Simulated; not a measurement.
# SiNH (singlet): one geometry, many settings at distance N2–H3 = 1.000 Å

Aim: run SiNH (singlet) at one geometry under a spread of methods and options, and see what each costs and gives.

Computed with an electronic-structure code, Gaussian basis. Level: the settings change from run to run.

16 further runs of the same task are left out: 12 that didn't finish, 4 set aside as unsound or not needed.

**1. The system**

The geometry derives from a PBE0/def2-TZVP stationary point (not a proven minimum). One bond is set to the value named and the two fragments are kept rigid.

3 atoms, charge 0, spin multiplicity 1.

Atoms are counted from 1 here; the program's logs count them from 0.

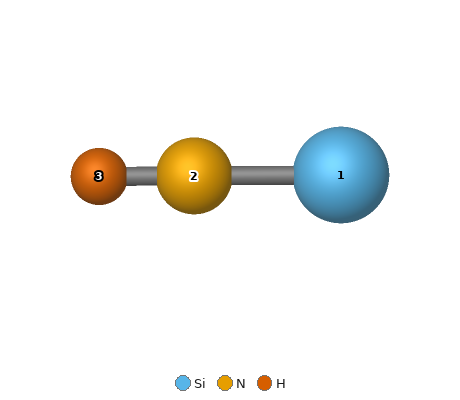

The structure; silicon blue, nitrogen amber, hydrogen orange; atoms are numbered from 1 in the order of the file.

As a file:

| atom | x (Å) | y (Å) | z (Å) |
| --- | --- | --- | --- |
| Si1 | 0.0000 | 0.0000 | -1.3636 |
| N2 | 0.0000 | 0.0000 | 0.1820 |
| H3 | 0.0000 | 0.0000 | 1.1816 |

**2. CASSCF(4,6)/STO-3G**

in.yaml reads:

```yaml
crystal:
  periodic: [false, false, false]
  atoms:
    - {symbol: Si, position_ang: [0.000000, 0.000000, -1.363630]}
    - {symbol: N, position_ang: [0.000000, 0.000000, 0.182007]}
    - {symbol: H, position_ang: [0.000000, 0.000000, 1.181623]}
basis:
  gaussian: {orbitals: STO-3G}
correlation: {active_space: {window: {electrons: 4, orbitals: 6}}}
```

The run is started by

```console
$ dft run in.yaml --threads 1 --pin off --events-out ev --progress --plain --max-ram 2393MiB
```

Standard output:

```text
Functional definition: HF
  name "HF"
  cite "Fock, Z. Phys. 61, 126 (1930) doi:10.1007/BF01340294"
  parent pbe
  exchange = exact_x
  correlation = 0
170 factors; integrals over basis functions are off by at most 2.9e-5 eV
mean field evaluation 1: about -9245.4070 eV, gradient 2.7e1 eV
mean field evaluation 2: about -9245.4272 eV, gradient 2.7e1 eV
mean field evaluation 4: about -9247.9549 eV, gradient 9.3e-1 eV
mean field evaluation 8: about -9247.9574 eV, gradient 3.1e-6 eV
mean field -9247.95742181 eV, -339.8561667610 hartree, gradient 7.4e-7 eV, S^2 0.000000; 0 other end points of the search recorded, 0 dependent functions left out
reference -9247.95742181 eV, -339.8561667610 hartree; 11, 11 occupied and 4, 4 virtual orbitals, 170 factors
state -9250.10438599 eV, -339.9350662392 hartree
Total energy: -9250.10438599 eV, -339.9350662392 hartree
```

It took 0.12 s on 1 thread of Arm Neoverse V1, shared host.

From the report: 225 determinants; active occupations 1.91, 1.91, 0.09, 0.09, 0.00, 0.00.

**3. NEVPT2(2,5)/6-31G**

Changes to in.yaml since step 2:

```diff
@@ -7,3 +7,3 @@
 basis:
-  gaussian: {orbitals: STO-3G}
-correlation: {active_space: {window: {electrons: 4, orbitals: 6}}}
+  gaussian: {orbitals: 6-31G}
+correlation: {method: sc_nevpt2, electrons: outside_noble_gas, active_space: {window: {electrons: 2, orbitals: 5}}}
```

The command is unchanged.

Standard output:

```text
Functional definition: HF
  name "HF"
  cite "Fock, Z. Phys. 61, 126 (1930) doi:10.1007/BF01340294"
  parent pbe
  exchange = exact_x
  correlation = 0
305 factors; integrals over basis functions are off by at most 2.4e-4 eV
mean field evaluation 1: about -9353.6202 eV, gradient 3.8e1 eV
mean field evaluation 2: about -9353.6234 eV, gradient 3.8e1 eV
mean field evaluation 4: about -9357.1012 eV, gradient 2.1e0 eV
mean field evaluation 8: about -9357.1225 eV, gradient 2.3e-5 eV
mean field -9357.12251325 eV, -343.8679098765 hartree, gradient 2.2e-6 eV, S^2 0.000000; 0 other end points of the search recorded, 0 dependent functions left out
reference -9357.12251325 eV, -343.8679098765 hartree; 11, 11 occupied and 13, 13 virtual orbitals, 305 factors
state -9357.79255473 eV, -343.8925334468 hartree
state -9357.79255473 eV, -343.8925334468 hartree; corrected -9361.86870843 eV, -344.0423293322 hartree
Total energy: -9361.86870843 eV, -344.0423293322 hartree
```

Wall time 0.75 s (1 thread of Arm Neoverse V1, shared host).

From the report: 13 determinants; active occupations 1.93, 0.07, 0.00, 0.00, 0.00.

**4. CCSD on RHF/def2-TZVP**

in.yaml reads:

```yaml
crystal:
  periodic: [false, false, false]
  atoms:
    - {symbol: Si, position_ang: [0.000000, 0.000000, -1.363630]}
    - {symbol: N, position_ang: [0.000000, 0.000000, 0.182007]}
    - {symbol: H, position_ang: [0.000000, 0.000000, 1.181623]}
basis:
  gaussian: {orbitals: def2-TZVP}
magnetization: {spin_polarized: false}
hamiltonian: {pseudopotentials: {relativity: none}}
correlation: {method: ccsd, electrons: all, diis_vectors: 1}
```

Same command.

Standard output, shortened:

```text
Functional definition: HF
  name "HF"
  cite "Fock, Z. Phys. 61, 126 (1930) doi:10.1007/BF01340294"
  parent pbe
[...]
469 factors; integrals over basis functions are off by at most 1.6e-3 eV
[...]
mean field -9359.91781436 eV, -343.9706352977 hartree, gradient 2.4e-6 eV, S^2 0.000000; 0 other end points of the search recorded, 0 dependent functions left out
reference -9359.91781436 eV, -343.9706352977 hartree; 11, 11 occupied and 63, 63 virtual orbitals, 469 factors
second order -11.62814546 eV of doubles, -0.00000000 eV of singles
cycle   1  -11.52140700 eV  change    1.1e-1 eV  update   1.0e-1
[...]
cycle  13  -11.92176208 eV  change    1.4e-5 eV  update   3.5e-6
Total energy: -9371.83957644 eV, -344.4087519732 hartree
```

Wall time 1.4 s (1 thread of Arm Neoverse V1, shared host).

From the report: correlation -11.9218 eV; T1 0.015; largest double amplitude 0.07.

**5. NEVPT2(10,7)/cc-pVDZ**

in.yaml reads:

```yaml
crystal:
  periodic: [false, false, false]
  atoms:
    - {symbol: Si, position_ang: [0.000000, 0.000000, -1.363630]}
    - {symbol: N, position_ang: [0.000000, 0.000000, 0.182007]}
    - {symbol: H, position_ang: [0.000000, 0.000000, 1.181623]}
basis:
  gaussian: {orbitals: cc-pVDZ}
correlation: {method: sc_nevpt2, electrons: outside_noble_gas, active_space: {window: {electrons: 10, orbitals: 7}}}
scf: {lower_state_search: full}
```

Launched as before.

Standard output:

```text
Functional definition: HF
  name "HF"
  cite "Fock, Z. Phys. 61, 126 (1930) doi:10.1007/BF01340294"
  parent pbe
  exchange = exact_x
  correlation = 0
365 factors; integrals over basis functions are off by at most 1.3e-3 eV
mean field evaluation 1: about -9355.3690 eV, gradient 3.9e1 eV
mean field evaluation 2: about -9355.3715 eV, gradient 3.9e1 eV
mean field evaluation 4: about -9358.9438 eV, gradient 2.5e0 eV
mean field evaluation 8: about -9358.9738 eV, gradient 6.6e-5 eV
mean field -9358.97383564 eV, -343.9359447194 hartree, gradient 1.0e-6 eV, S^2 0.000000; 0 other end points of the search recorded, 0 dependent functions left out
reference -9358.97383564 eV, -343.9359447194 hartree; 11, 11 occupied and 26, 26 virtual orbitals, 365 factors
state -9360.79589838 eV, -344.0029042902 hartree
state -9360.79589838 eV, -344.0029042902 hartree; corrected -9365.36034558 eV, -344.1706446310 hartree
Total energy: -9365.36034558 eV, -344.1706446310 hartree
```

Wall time 0.54 s (1 thread of Arm Neoverse V1, shared host).

From the report: 113 determinants; active occupations 2.00, 2.00, 1.99, 1.94, 1.94, 0.06, 0.06.

**6. MRCISD+Q(relaxed)(6,4)/6-31G**

in.yaml reads:

```yaml
crystal:
  periodic: [false, false, false]
  atoms:
    - {symbol: Si, position_ang: [0.000000, 0.000000, -1.363630]}
    - {symbol: N, position_ang: [0.000000, 0.000000, 0.182007]}
    - {symbol: H, position_ang: [0.000000, 0.000000, 1.181623]}
basis:
  gaussian: {orbitals: 6-31G}
correlation: {method: fic_mrcisd_q_relaxed, electrons: valence, active_space: {window: {electrons: 6, orbitals: 4}, states: [{multiplicity: 1, weights: [1, 1, 0.5, 1]}, {multiplicity: 3, weights: [1]}], root: 1}}
```

The command is unchanged.

Standard output:

```text
Functional definition: HF
  name "HF"
  cite "Fock, Z. Phys. 61, 126 (1930) doi:10.1007/BF01340294"
  parent pbe
  exchange = exact_x
  correlation = 0
503 factors; integrals over basis functions are off by at most 1.2e-7 eV
mean field evaluation 1: about -9353.6200 eV, gradient 3.8e1 eV
mean field evaluation 2: about -9353.6234 eV, gradient 3.8e1 eV
mean field evaluation 4: about -9357.1012 eV, gradient 2.1e0 eV
mean field evaluation 8: about -9357.1226 eV, gradient 2.4e-5 eV
mean field -9357.12259153 eV, -343.8679127533 hartree, gradient 3.0e-6 eV, S^2 0.000000; 0 other end points of the search recorded, 0 dependent functions left out
reference -9357.12259153 eV, -343.8679127533 hartree; 11, 11 occupied and 13, 13 virtual orbitals, 503 factors
state -9357.54822284 eV, -343.8835544152 hartree
state -9353.16756271 eV, -343.7225681249 hartree
state -9349.96928976 eV, -343.6050337618 hartree
state -9349.90124712 eV, -343.6025332408 hartree
contracted CI cycle   1: correlation 0.00000000 eV, 0.0000000000 hartree, residual 1.65e1 eV
contracted CI cycle   2: correlation -3.75643783 eV, -0.1380465441 hartree, residual 4.08e0 eV
contracted CI cycle   3: correlation -4.10108883 eV, -0.1507122347 hartree, residual 1.74e0 eV
contracted CI cycle   4: correlation -4.16576934 eV, -0.1530891995 hartree, residual 6.92e-1 eV
contracted CI cycle   5: correlation -4.17665910 eV, -0.1534893910 hartree, residual 2.80e-1 eV
contracted CI cycle   6: correlation -4.17839432 eV, -0.1535531592 hartree, residual 1.04e-1 eV
contracted CI cycle   7: correlation -4.17865766 eV, -0.1535628367 hartree, residual 3.35e-2 eV
contracted CI cycle   8: correlation -4.17867990 eV, -0.1535636539 hartree, residual 1.12e-2 eV
contracted CI cycle   9: correlation -4.17868254 eV, -0.1535637508 hartree, residual 4.10e-3 eV
contracted CI cycle  10: correlation -4.17868293 eV, -0.1535637654 hartree, residual 1.83e-3 eV
contracted CI cycle  11: correlation -4.17868301 eV, -0.1535637682 hartree, residual 7.62e-4 eV
contracted CI cycle  12: correlation -4.17868302 eV, -0.1535637687 hartree, residual 2.35e-4 eV
state -9357.54822284 eV, -343.8835544152 hartree; corrected -9362.14612874 eV, -344.0525243406 hartree
contracted CI cycle   1: correlation 0.00000000 eV, 0.0000000000 hartree, residual 1.49e1 eV
contracted CI cycle   2: correlation -3.12656817 eV, -0.1148992609 hartree, residual 2.91e0 eV
contracted CI cycle   3: correlation -3.31535266 eV, -0.1218369632 hartree, residual 1.08e0 eV
contracted CI cycle   4: correlation -3.34118981 eV, -0.1227864610 hartree, residual 3.54e-1 eV
contracted CI cycle   5: correlation -3.34460582 eV, -0.1229119970 hartree, residual 1.50e-1 eV
contracted CI cycle   6: correlation -3.34516229 eV, -0.1229324467 hartree, residual 4.62e-2 eV
contracted CI cycle   7: correlation -3.34520827 eV, -0.1229341364 hartree, residual 1.05e-2 eV
contracted CI cycle   8: correlation -3.34521055 eV, -0.1229342203 hartree, residual 2.90e-3 eV
contracted CI cycle   9: correlation -3.34521075 eV, -0.1229342276 hartree, residual 8.74e-4 eV
state -9353.16756271 eV, -343.7225681249 hartree; corrected -9356.75227252 eV, -343.8543037806 hartree
contracted CI cycle   1: correlation 0.00000000 eV, 0.0000000000 hartree, residual 1.60e1 eV
contracted CI cycle   2: correlation -3.86637394 eV, -0.1420866215 hartree, residual 4.06e0 eV
contracted CI cycle   3: correlation -4.32067684 eV, -0.1587819452 hartree, residual 2.10e0 eV
contracted CI cycle   4: correlation -4.43679270 eV, -0.1630491244 hartree, residual 8.89e-1 eV
contracted CI cycle   5: correlation -4.45593543 eV, -0.1637526068 hartree, residual 3.30e-1 eV
contracted CI cycle   6: correlation -4.45879077 eV, -0.1638575385 hartree, residual 1.29e-1 eV
contracted CI cycle   7: correlation -4.45918885 eV, -0.1638721677 hartree, residual 4.49e-2 eV
contracted CI cycle   8: correlation -4.45923300 eV, -0.1638737903 hartree, residual 1.70e-2 eV
contracted CI cycle   9: correlation -4.45924003 eV, -0.1638740486 hartree, residual 7.39e-3 eV
contracted CI cycle  10: correlation -4.45924152 eV, -0.1638741035 hartree, residual 3.21e-3 eV
contracted CI cycle  11: correlation -4.45924184 eV, -0.1638741150 hartree, residual 1.34e-3 eV
contracted CI cycle  12: correlation -4.45924190 eV, -0.1638741172 hartree, residual 5.87e-4 eV
contracted CI cycle  13: correlation -4.45924191 eV, -0.1638741176 hartree, residual 2.83e-4 eV
state -9349.96928976 eV, -343.6050337618 hartree; corrected -9355.13269779 eV, -343.7947855070 hartree
contracted CI cycle   1: correlation -0.00000000 eV, -0.0000000000 hartree, residual 1.78e1 eV
contracted CI cycle   2: correlation -5.01487616 eV, -0.1842932995 hartree, residual 5.04e0 eV
contracted CI cycle   3: correlation -4.77226113 eV, -0.1753773617 hartree, residual 5.23e0 eV
contracted CI cycle   4: correlation -5.18242824 eV, -0.1904507249 hartree, residual 3.16e0 eV
contracted CI cycle   5: correlation -5.36823354 eV, -0.1972789440 hartree, residual 9.23e-1 eV
contracted CI cycle   6: correlation -5.38944852 eV, -0.1980585799 hartree, residual 4.39e-1 eV
contracted CI cycle   7: correlation -5.39260839 eV, -0.1981747031 hartree, residual 2.24e-1 eV
contracted CI cycle   8: correlation -5.39235188 eV, -0.1981652764 hartree, residual 2.38e-1 eV
contracted CI cycle   9: correlation -5.39376880 eV, -0.1982173473 hartree, residual 1.23e-1 eV
contracted CI cycle  10: correlation -5.39416126 eV, -0.1982317701 hartree, residual 4.79e-2 eV
contracted CI cycle  11: correlation -5.39420980 eV, -0.1982335539 hartree, residual 2.35e-2 eV
contracted CI cycle  12: correlation -5.39423057 eV, -0.1982343169 hartree, residual 1.87e-2 eV
contracted CI cycle  13: correlation -5.39421937 eV, -0.1982339055 hartree, residual 1.39e-2 eV
contracted CI cycle  14: correlation -5.39422278 eV, -0.1982340307 hartree, residual 5.54e-3 eV
contracted CI cycle  15: correlation -5.39422363 eV, -0.1982340621 hartree, residual 2.17e-3 eV
contracted CI cycle  16: correlation -5.39422375 eV, -0.1982340666 hartree, residual 9.81e-4 eV
contracted CI cycle  17: correlation -5.39422375 eV, -0.1982340663 hartree, residual 1.15e-3 eV
contracted CI cycle  18: correlation -5.39422377 eV, -0.1982340672 hartree, residual 7.66e-4 eV
contracted CI cycle  19: correlation -5.39422378 eV, -0.1982340676 hartree, residual 2.36e-4 eV
contracted CI cycle  20: correlation -5.39422378 eV, -0.1982340677 hartree, residual 1.08e-4 eV
contracted CI cycle  21: correlation -5.39422378 eV, -0.1982340677 hartree, residual 4.62e-5 eV
contracted CI cycle  22: correlation -5.39422378 eV, -0.1982340677 hartree, residual 4.65e-5 eV
contracted CI cycle  23: correlation -5.39422378 eV, -0.1982340677 hartree, residual 3.74e-5 eV
state -9349.90124712 eV, -343.6025332408 hartree; corrected -9357.03208542 eV, -343.8645867152 hartree
state -9353.81544853 eV, -343.7463774898 hartree
contracted CI cycle   1: correlation 0.00000000 eV, 0.0000000000 hartree, residual 1.52e1 eV
contracted CI cycle   2: correlation -3.25262212 eV, -0.1195316583 hartree, residual 3.21e0 eV
contracted CI cycle   3: correlation -3.50790803 eV, -0.1289132423 hartree, residual 1.20e0 eV
contracted CI cycle   4: correlation -3.54059009 eV, -0.1301142858 hartree, residual 3.70e-1 eV
contracted CI cycle   5: correlation -3.54537899 eV, -0.1302902747 hartree, residual 1.47e-1 eV
contracted CI cycle   6: correlation -3.54605915 eV, -0.1303152703 hartree, residual 6.37e-2 eV
contracted CI cycle   7: correlation -3.54617945 eV, -0.1303196913 hartree, residual 2.74e-2 eV
contracted CI cycle   8: correlation -3.54619939 eV, -0.1303204238 hartree, residual 9.11e-3 eV
contracted CI cycle   9: correlation -3.54620133 eV, -0.1303204953 hartree, residual 3.03e-3 eV
contracted CI cycle  10: correlation -3.54620154 eV, -0.1303205028 hartree, residual 9.03e-4 eV
contracted CI cycle  11: correlation -3.54620156 eV, -0.1303205035 hartree, residual 3.06e-4 eV
state -9353.81544853 eV, -343.7463774898 hartree; corrected -9357.66030273 eV, -343.8876732754 hartree
Total energy: -9356.75227252 eV, -343.8543037806 hartree
```

Run time: 1.1 s. Hardware: 1 thread of Arm Neoverse V1, shared host.

From the report: 6 determinants; active occupations (of the averaged states) 1.88, 1.78, 1.50, 0.84.

**7. CCSD on RHF/6-31G**

in.yaml reads:

```yaml
crystal:
  periodic: [false, false, false]
  atoms:
    - {symbol: Si, position_ang: [0.000000, 0.000000, -1.363630]}
    - {symbol: N, position_ang: [0.000000, 0.000000, 0.182007]}
    - {symbol: H, position_ang: [0.000000, 0.000000, 1.181623]}
basis:
  gaussian: {orbitals: 6-31G}
magnetization: {spin_polarized: false}
correlation: {method: ccsd, electrons: all}
output: {forces: true}
```

Same command.

Standard output, shortened:

```text
Functional definition: HF
  name "HF"
  cite "Fock, Z. Phys. 61, 126 (1930) doi:10.1007/BF01340294"
  parent pbe
[...]
305 factors; integrals over basis functions are off by at most 2.4e-4 eV
[...]
mean field -9357.12251325 eV, -343.8679098765 hartree, gradient 2.2e-6 eV, S^2 0.000000; 0 other end points of the search recorded, 0 dependent functions left out
reference -9357.12251325 eV, -343.8679098765 hartree; 11, 11 occupied and 13, 13 virtual orbitals, 305 factors
second order -4.89445200 eV of doubles, -0.00000000 eV of singles
cycle   1  -4.62718493 eV  change    2.7e-1 eV  update   1.2e-1
[...]
cycle   9  -4.99323607 eV  change    8.8e-6 eV  update   3.8e-6
[...]
Total energy: -9362.11574932 eV, -344.0514079175 hartree
Atom 0 at     0.000000     0.000000    -1.363630 Å, force    -0.000000     0.000000    -3.417392 eV/Å
Atom 1 at     0.000000     0.000000     0.182007 Å, force     0.000000     0.000000     3.083628 eV/Å
Atom 2 at     0.000000     0.000000     1.181623 Å, force     0.000000    -0.000000     0.333764 eV/Å
Dipole moment:     0.000000    -0.000000     0.099797 e Å
```

Run time: 0.45 s. Hardware: 1 thread of Arm Neoverse V1, shared host.

From the report: correlation -4.9932 eV; T1 0.019; largest double amplitude 0.09.

(Continued in part 2 of 2.)
